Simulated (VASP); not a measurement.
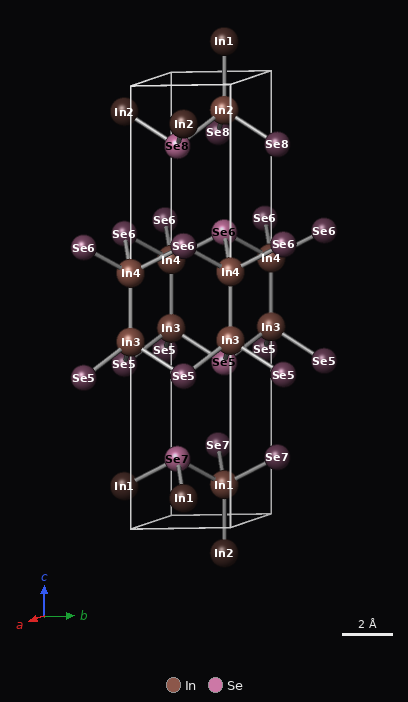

**Figure 1.** The input geometry (ball-and-stick view of the cell of the calculation, seen slightly off an axis; neighbours outside the cell are drawn fainter; atoms are numbered from 1 in the order of the input).

## ELF calculation of InSe (part 1 of 2)

System: InSe (P-6m2, 8 atoms in the cell).
Method: Kohn-Sham DFT of a periodic cell, PBE, VASP PAW PBE potentials, recommended, no spin polarisation (VASP 6.6.1).

The structure derives from a Materials Project entry.

INCAR
```
ALGO = Normal
EDIFF = 1E-7
ENCUT = 520
GGA = PE
ISIF = 2
ISMEAR = 0
LASPH = True
LCHARG = True
LELF = True
LREAL = False
LWAVE = False
NELM = 60
PREC = Accurate
SIGMA = 0.02
```

KPOINTS
```
k-points
0
Gamma
  6 6 2
```

POSCAR
```
InSe
1.0
    4.0473293151      0.0000000000      0.0000000000
   -2.0236646576      3.5050900044      0.0000000000
    0.0000000000      0.0000000000     18.0520649100
In Se
4 4
Direct
    0.3333333333      0.6666666667      0.0773904900
    0.3333333333      0.6666666667      0.9226095100
    0.0000000000      0.0000000000      0.4226063200
    0.0000000000      0.0000000000      0.5773936800
    0.3333333333      0.6666666667      0.3529842800
    0.3333333333      0.6666666667      0.6470157200
    0.6666666667      0.3333333333      0.1469999300
    0.6666666667      0.3333333333      0.8530000700
```

Run on 1 thread of Intel Xeon (Granite Rapids), 192 GiB of memory available, shared host.

Launched with:
```bash
cat potpaw_PBE.64/In_d/POTCAR potpaw_PBE.64/Se/POTCAR > POTCAR
mpirun -np 1 vasp_std > vasp.out
```

OSZICAR
```
N       E                     dE             d eps       ncg     rms          rms(c)
DAV:   1     0.774404974169E+03    0.77440E+03   -0.34052E+04  1260   0.183E+03
DAV:   2     0.904482512978E+02   -0.68396E+03   -0.67009E+03  1260   0.467E+02
DAV:   3    -0.217502628105E+02   -0.11220E+03   -0.10844E+03  1539   0.200E+02
DAV:   4    -0.290327998243E+02   -0.72825E+01   -0.72266E+01  1480   0.508E+01
DAV:   5    -0.293112485478E+02   -0.27845E+00   -0.27808E+00  1546   0.100E+01    0.104E+01
DAV:   6    -0.284178015241E+02    0.89345E+00   -0.17812E+00  1629   0.168E+01    0.565E+00
DAV:   7    -0.283985794482E+02    0.19222E-01   -0.10529E+00  1843   0.564E+00    0.158E+00
DAV:   8    -0.283932183709E+02    0.53611E-02   -0.10746E-01  1817   0.313E+00    0.108E+00
DAV:   9    -0.283965730857E+02   -0.33547E-02   -0.19128E-02  1479   0.564E-01    0.405E-01
DAV:  10    -0.283967526880E+02   -0.17960E-03   -0.23191E-03  1849   0.495E-01    0.203E-01
DAV:  11    -0.283971367370E+02   -0.38405E-03   -0.11809E-03  1423   0.152E-01    0.401E-02
DAV:  12    -0.283971421075E+02   -0.53704E-05   -0.63350E-05  2035   0.403E-02    0.240E-02
DAV:  13    -0.283971566398E+02   -0.14532E-04   -0.26547E-05  1552   0.252E-02    0.133E-02
DAV:  14    -0.283971576540E+02   -0.10142E-05   -0.11126E-06  1443   0.759E-03    0.184E-03
DAV:  15    -0.283971580788E+02   -0.42477E-06   -0.65567E-07  1064   0.486E-03    0.246E-03
DAV:  16    -0.283971581815E+02   -0.10272E-06   -0.10185E-07   947   0.303E-03    0.923E-04
DAV:  17    -0.283971582097E+02   -0.28252E-07   -0.27901E-08   840   0.130E-03
   1 F= -.28397158E+02 E0= -.28397158E+02  d E =-.247858E-22
```

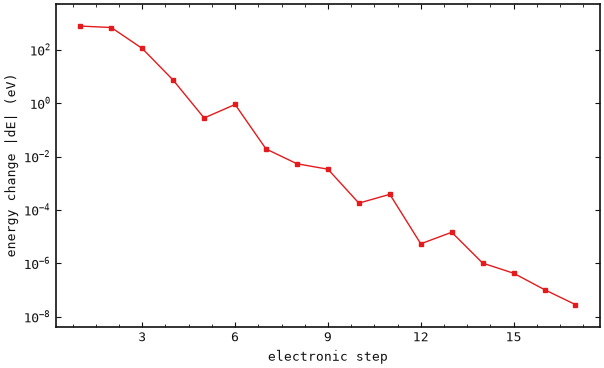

**Figure 2.** Convergence of the self-consistent field: energy change |dE| against the electronic step. It takes 17 electronic steps. The density is held fixed in the first few steps, and dE rises again when its update begins.

Parts of OUTCAR
```
EDIFF = 1E-7
   ENCUT = 520
   GGA = PE
   ISIF = 2
   ISMEAR = 0
   LASPH = True
   LREAL = False
   NELM = 60
   PREC = Accurate

 ion  position               nearest neighbor table
   1  0.333  0.667  0.077-   7 2.65   7 2.65   7 2.65   2 2.79
   2  0.333  0.667  0.923-   8 2.65   8 2.65   8 2.65   1 2.79
   3  0.000  0.000  0.423-   5 2.65   5 2.65   5 2.65   4 2.79
   4  0.000  0.000  0.577-   6 2.65   6 2.65   6 2.65   3 2.79
   5  0.333  0.667  0.353-   3 2.65   3 2.65   3 2.65
   6  0.333  0.667  0.647-   4 2.65   4 2.65   4 2.65
   7  0.667  0.333  0.147-   1 2.65   1 2.65   1 2.65
   8  0.667  0.333  0.853-   2 2.65   2 2.65   2 2.65

  LATTYP: Found a hexagonal cell.
 ALAT       =     4.0473293151
 C/A-ratio  =     4.4602411874

  Lattice vectors:

 A1 = (   4.0473293151,   0.0000000000,   0.0000000000)
 A2 = (  -2.0236646576,   3.5050900044,   0.0000000000)
 A3 = (   0.0000000000,   0.0000000000,  18.0520649100)

Analysis of symmetry for initial positions (statically):
=====================================================================
 Subroutine PRICEL returns:
 Original cell was already a primitive cell.

 Routine SETGRP: Setting up the symmetry group for a
 hexagonal supercell.

 Subroutine GETGRP returns: Found 12 space group operations
 (whereof 12 operations were pure point group operations)
 out of a pool of 24 trial point group operations.

The static configuration has the point symmetry D_3h.

Analysis of symmetry for dynamics (positions and initial velocities):
=====================================================================
 Subroutine PRICEL returns:
 Original cell was already a primitive cell.

 Routine SETGRP: Setting up the symmetry group for a
 hexagonal supercell.

 Subroutine GETGRP returns: Found 12 space group operations
 (whereof 12 operations were pure point group operations)
 out of a pool of 24 trial point group operations.

The dynamic configuration has the point symmetry D_3h.

 Subroutine INISYM returns: Found 12 space group operations
 (whereof 12 operations are pure point group operations),
 and found     1 'primitive' translations

----------------------------------------------------------------------------------------

                                     Primitive cell

  volume of cell :     256.0912

  direct lattice vectors                    reciprocal lattice vectors
     4.047329315  0.000000000  0.000000000     0.247076510  0.142649689  0.000000000
    -2.023664658  3.505090004  0.000000000     0.000000000  0.285299379  0.000000000
     0.000000000  0.000000000 18.052064910     0.000000000  0.000000000  0.055395325

  length of vectors
     4.047329315  4.047329315 18.052064910     0.285299379  0.285299379  0.055395325

  position of ions in fractional coordinates (direct lattice)
     0.333333333  0.666666667  0.077390490
     0.333333333  0.666666667  0.922609510
     0.000000000  0.000000000  0.422606320
     0.000000000  0.000000000  0.577393680
     0.333333333  0.666666667  0.352984280
     0.333333333  0.666666667  0.647015720
     0.666666667  0.333333333  0.146999930
     0.666666667  0.333333333  0.853000070

  ion indices of the primitive-cell ions
   primitive index   ion index
                 1           1
                 2           2
                 3           3
                 4           4
                 5           5
                 6           6
                 7           7
                 8           8

----------------------------------------------------------------------------------------

 KPOINTS: k-points

Automatic generation of k-mesh.
 Grid dimensions read from file:
 generate k-points for:    6    6    2

 Generating k-lattice:

  Cartesian coordinates                     Fractional coordinates (reciprocal lattice)
     0.041179418  0.023774948  0.000000000     0.166666667 -0.000000000  0.000000000
     0.000000000  0.047549896  0.000000000     0.000000000  0.166666667  0.000000000
     0.000000000  0.000000000  0.027697662     0.000000000  0.000000000  0.500000000

  Length of vectors
     0.047549896  0.047549896  0.027697662

  Shift w.r.t. Gamma in fractional coordinates (k-lattice)
     0.000000000  0.000000000  0.000000000

 Subroutine IBZKPT returns following result:
 ===========================================

 Found     14 irreducible k-points:

 Following reciprocal coordinates:
            Coordinates               Weight
  0.000000  0.000000  0.000000      1.000000
  0.166667  0.000000  0.000000      6.000000
  0.333333  0.000000  0.000000      6.000000
  0.500000  0.000000  0.000000      3.000000
  0.166667  0.166667  0.000000      6.000000
  0.333333  0.166667  0.000000     12.000000
  0.333333  0.333333  0.000000      2.000000
  0.000000  0.000000  0.500000      1.000000
  0.166667  0.000000  0.500000      6.000000
  0.333333  0.000000  0.500000      6.000000
  0.500000  0.000000  0.500000      3.000000
  0.166667  0.166667  0.500000      6.000000
  0.333333  0.166667  0.500000     12.000000
  0.333333  0.333333  0.500000      2.000000
   k-points           NKPTS =     14   k-points in BZ     NKDIM =     14   number of bands    NBANDS=     45
   number of dos      NEDOS =    301   number of ions     NIONS =      8
   total plane-waves  NPLWV = 126000
   dimension x,y,z NGX =    30 NGY =   30 NGZ =  140
   dimension x,y,z NGXF=    60 NGYF=   60 NGZF=  280
   ions per type =               4   4
   NGX,Y,Z   is equivalent  to a cutoff of  12.32, 12.32, 12.89 a.u.
   NGXF,Y,Z  is equivalent  to a cutoff of  24.65, 24.65, 25.79 a.u.
 SYSTEM =  unknown system
   PREC   = accura    normal or accurate (medium, high low for compatibility)
   ISTART =      0    job   : 0-new  1-cont  2-samecut
   ICHARG =      2    charge: 1-file 2-atom 10-const
   ISPIN  =      1    spin polarized calculation?
   LNONCOLLINEAR =      F non collinear calculations
   LSORBIT =      F    spin-orbit coupling
   LASPH  =      T    aspherical Exc in radial PAW
   ENCUT  =  520.0 eV  38.22 Ry    6.18 a.u.   7.53  7.53 33.56*2*pi/ulx,y,z
   NELM   =     60;   NELMIN=  2; NELMDL= -5     # of ELM steps
   EDIFF  = 0.1E-06   stopping-criterion for ELM
   LREAL  =      F    real-space projection
   EDIFFG = 0.1E-05   stopping-criterion for IOM
   NSW    =      0    number of steps for IOM
   IBRION =     -1    ionic relax: 0-MD 1-quasi-New 2-CG
   NFREE  =      0    steps in history (QN), initial steepest desc. (CG)
   ISIF   =      2    stress and relaxation
   ISYM   =      2    0-nonsym 1-usesym 2-fastsym
   POTIM  = 0.5000    time-step for ionic-motion
   TEBEG  =    0.0;   TEEND  =   0.0 temperature during run
   PSTRESS=    0.0 pullay stress
   NELECT =      76.0000    total number of electrons
   NUPDOWN=      -1.0000    fix difference up-down
   EMIN   =  10.00;   EMAX   =-10.00  energy-range for DOS
   EFERMI =   0.00;   METHOD = LEGACY
   ISMEAR =     0;   SIGMA  =   0.02  broadening in eV -4-tet -1-fermi 0-gaus
   EFERMI_NEDOS =   21; number of points for ismear=-14 and -15
   IALGO  =     38    algorithm
   IMIX   =      4    mixing-type and parameters
     AMIX     =   0.40;   BMIX     =  1.00
     AMIX_MAG =   1.60;   BMIX_MAG =  1.00
  volume/ion in A,a.u.               =      32.01       216.02
  Fermi-wavevector in a.u.,A,eV,Ry     =   1.091980  2.063542 16.223849  1.192419
  Thomas-Fermi vector in A             =   2.228236
   LORBIT       =      0    0 simple, 1 ext, 2 COOP (PROOUT), +10 PAW based schemes
   GGA     = PE    functional components
   LHFCALC =     F    Hartree Fock is set to
   AEXX    =    0.0000 exact exchange contribution
   IVDW    =     0    specifies the selected vdW correction
   LEPSILON=     F    determine dielectric tensor
   LRPA    =     F    only Hartree local field effects (RPA)
 non-spin polarized calculation
 Gauss-broadening in eV      SIGMA  =   0.02
  energy-cutoff  :      520.00
  volume of cell :      256.09
 maximum number of plane-waves:      6951
   NGX = 15   NGY = 15   NGZ = 67

 number of electron      76.0000024 magnetization

 Free energy of the ion-electron system (eV)
  ---------------------------------------------------
  ext. energy  EPLUGINS =         0.00000000
  ---------------------------------------------------
  free energy    TOTEN  =       -28.39715821 eV

  energy without entropy =      -28.39715821  energy(sigma->0) =      -28.39715821

 E-fermi :   3.1596     XC(G=0):  -8.4014     alpha+bet : -8.6332

 val. band max:        3.0280308060   @ k =   0.0000   0.0000   0.0000
 cond. band min:       3.7445641823   @ k =   0.0000   0.0000   0.0000
 fundamental gap:      0.7165333763
 Fermi energy:         3.1596221692

 k-point     1 :       0.0000    0.0000    0.0000
  band No.  band energies     occupation
      1     -11.5007      2.00000
      2     -11.4978      2.00000
      3     -11.3145      2.00000
      4     -11.3145      2.00000
      5     -11.3117      2.00000
      6     -11.3117      2.00000
      7     -11.2320      2.00000
      8     -11.2320      2.00000
      9     -11.2291      2.00000
     10     -11.2291      2.00000
     11     -11.2217      2.00000
     12     -11.2217      2.00000
     13     -11.2188      2.00000
     14     -11.2188      2.00000
     15     -11.0453      2.00000
     16     -11.0453      2.00000
     17     -11.0423      2.00000
     18     -11.0423      2.00000
     19     -11.0287      2.00000
     20     -11.0251      2.00000
     21     -10.0495      2.00000
     22      -9.9755      2.00000
     23      -9.9065      2.00000
     24      -9.8293      2.00000
     25      -2.8201      2.00000
     26      -2.6749      2.00000
     27      -0.6643      2.00000
     28      -0.2153      2.00000
     29       1.9536      2.00000
     30       1.9536      2.00000
     31       2.0000      2.00000
     32       2.0000      2.00000
     33       2.0303      2.00000
     34       2.0303      2.00000
     35       2.0788      2.00000
     36       2.0788      2.00000
     37       2.0831      2.00000
     38       3.0280      2.00000
     39       3.7446      0.00000
     40       4.5248      0.00000
     41       5.2637      0.00000
     42       5.3049      0.00000
     43       7.4990      0.00000
     44       7.5155      0.00000
     45       7.5288      0.00000
```
